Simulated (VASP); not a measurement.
# Bi2Pd (Froodite): pressure against volume, fitted and tested on a withheld row

System: Bi2Pd (Froodite), 4 Bi and 2 Pd in the cell, space group C2/m. From the study “Bi2Pd (Froodite) with PBEsol: from relaxation to properties”.

Method: PBEsol; plane waves and PAW (Bi_d, Pd) (VASP 6.6.1). Settings shared by all rows: PAW datasets (Bi_d, Pd), PAW release PBE 64, 7×5×7 k-mesh, ENCUT 400 eV, ISMEAR 1, SIGMA 0.2 eV. Spin-orbit coupling is left out, and with elements this heavy it would split and shift bands near the Fermi level. The k-sampling is coarse for a metal, so the Fermi level, pressures and the shape of the cell carry errors. Modes at Γ alone can't show that the crystal is stable at other wave vectors. No search among competing phases was made, and a listed structure need not be the one stable at ambient conditions. All values are for a static lattice at zero temperature.

Each row is one run; the cell is scaled evenly and the fractional positions agree within 0.0002.

Computed values, one withheld:

| volume (Å³/atom) | pressure (GPa) |
| --- | --- |
| 23.292 | 6.57 |
| 23.788 | 4.11 |
| 24.283 | ? |
| 24.779 | -0.01 |
| 25.275 | -1.73 |
| 25.77 | -3.25 |
| 26.266 | -4.60 |

Q: What pressure should the row at volume = 24.283 Å³/atom hold? Fit a suitable law to the other rows.

**Law.** The bulk modulus is B = −dP/d ln V, and it changes with volume, so the pressure is fitted as a parabola in u = ln(V/24.779). In symbols, P = c0 + c1 u + c2 u², with pressure in GPa.

**Fit.** Least squares on 6 rows gives c0 = -0.0062332, c1 = -91.951 and c2 = 228.302.

```
volume (Å³/atom)          u  computed     fit  computed − fit
          23.292  -0.061887      6.57   6.559           0.011
          23.788  -0.040815      4.11   4.127          -0.017
          24.779          0     -0.01  -0.006          -0.004
          25.275   0.019819     -1.73  -1.739           0.009
           25.77   0.039215     -3.25  -3.261           0.011
          26.266   0.058279     -4.60  -4.590          -0.010
```

At V = 24.779, where u = 0, the slope gives B = −dP/d ln V = 92 GPa. The fit crosses zero pressure at u = -6.8e-5, V = 24.78 Å³/atom.

Shape and fractional positions are held, so this modulus can lie above that of a cell free to relax.

**Prediction.** At volume = 24.283 Å³/atom, u = -0.02022, so the law predicts 1.946 GPa. The computed value is 1.92 GPa, 0.026 below the prediction (1.4 % of it). The row lies between fitted rows, so this is an interpolation. The miss is 2.4 times the rms residual of the fit, 0.011.

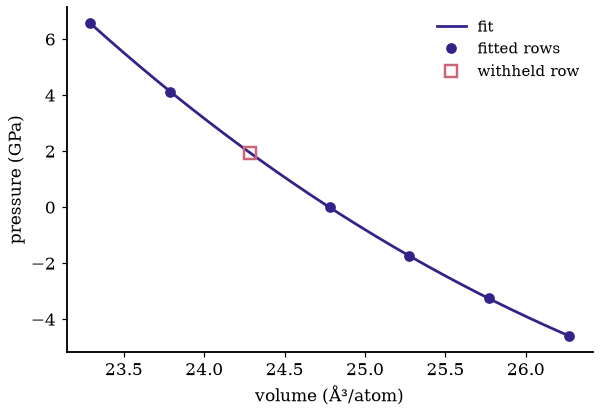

The rows, the fitted law and the withheld row.

Measured cost of this study's runs, whether or not they are used above (VASP, SCF, PBEsol, Bi2Pd, 6 atoms, k-mesh 7×5×7, cutoff 400 eV): 7 runs, 36 to 40 s each, on 4 MPI ranks of Intel Xeon 6975P-C (Granite Rapids), shared host.

[Lines on the potential files, build, host, timing and source positions are cut from VASP's logs without a mark.]

[Logs are printed without paths, hosts, clocks, repeated set-up lines and the standing remarks that a program may print on its own settings, such as how far it seeks lower states.]

[Hosts, paths, dates, database ids (printed as entryN), source tags and the programs' standing remarks are cut or masked in the printed files.]

[A measured line is paired with the nearest computed mode of its activity, which favours agreement.]

[In band tables of VASP the shares of atoms and orbitals are scaled to a sum of 1 inside the atoms' spheres.]
